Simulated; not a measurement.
# The crystal structure of CaPtAs

CaPtAs (space group I4₁md, No. 109), with a = 4.161 Å and c = 43.811 Å. The picture shows the structure after relaxing cell and atoms with PBEsol.

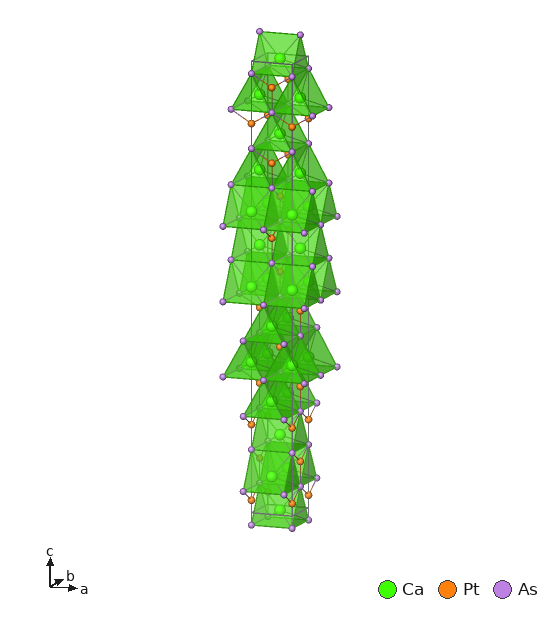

The Ca atoms sit inside the shaded polyhedra. The frame is the conventional cell. Atoms beyond the cell are drawn where they complete the neighbours of those inside.

Around each Ca lie six As, at the corners of a trigonal prism, 3.18–3.22 Å away. Around each Pt lie three As, in a flat triangle, 2.40–2.43 Å away. The CaAs₆ trigonal prisms share faces, edges and corners with one another. Each As is bound to six Ca and three Pt. Taken together, the bonds run through the whole crystal in three dimensions.

The conventional cell holds 12 formula units in 758.5 Å³, which makes a density of 8.15 g/cm³.

Measured cost: 16 s on 1 × NVIDIA GB200 (shared by up to 2 runs) with 32 threads of Arm Neoverse V2, shared host (cell relaxation, PBEsol, CaAsPt, 18 atoms, k-mesh 8×8×8, cutoff 420 eV).
